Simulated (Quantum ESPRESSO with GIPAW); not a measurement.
# Chemical-shift anisotropy of ⁷⁷Se in CaSeO₃

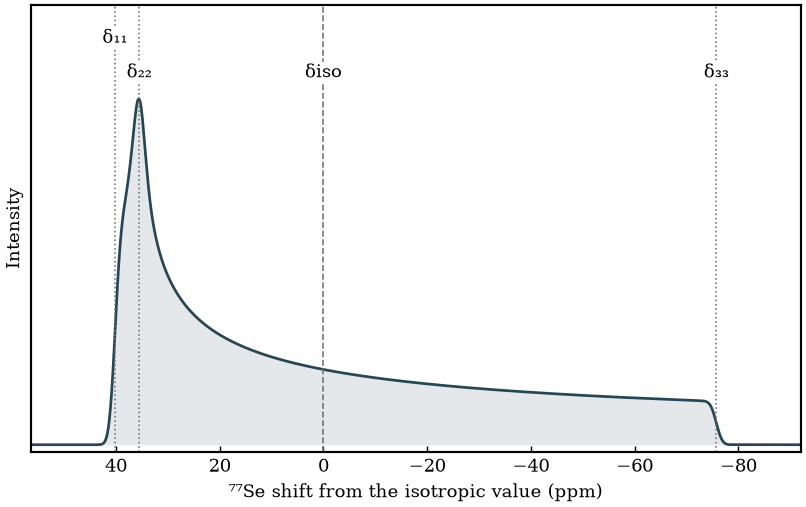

CaSeO₃, orthorhombic, space group Pnma (No. 62). GIPAW with PBEsol, as programmed for Quantum ESPRESSO, gave the shielding tensors, after the atoms had been relaxed in the given cell. The plot shows what the Se site would give in a powder that doesn't spin, from the shielding tensor alone; couplings to other nuclei are left out, and 2.1 ppm of broadening is added. No reference line is used, so all values count from the isotropic shift.

Each Se atom has three O at 1.73 to 1.73 Å. The pattern begins at δ₁₁ = 40.2 ppm, peaks at δ₂₂ = 35.5 ppm and ends at δ₃₃ = −75.8 ppm: the shifts with the field along each of the tensor's own axes. The span is 116.0 ppm and the skew 0.92. Fast spinning at the magic angle would gather all this into one line at zero, the mean of the three. The structure is taken as given: this run doesn't tell whether it is the form that the compound takes at room conditions.

Unless a measurement is named, the values are calculated.

Measured cost of this study's runs, whether or not they are used above (PBEsol, CaSeO3, 20 atoms, k-mesh 3×2×4, cutoff 65 Ry), all on 4 MPI ranks of Arm Neoverse V1, shared host:

| program | run | wall time |
| --- | --- | --- |
| Quantum ESPRESSO | SCF | 4.4 min |
| Quantum ESPRESSO's gipaw.x | NMR shieldings | 42 min |

Each time is that of one step. Some steps read the files of earlier runs, which need not all be listed here.

[This study's Quantum ESPRESSO runs used a patched development version (8.0dev).]
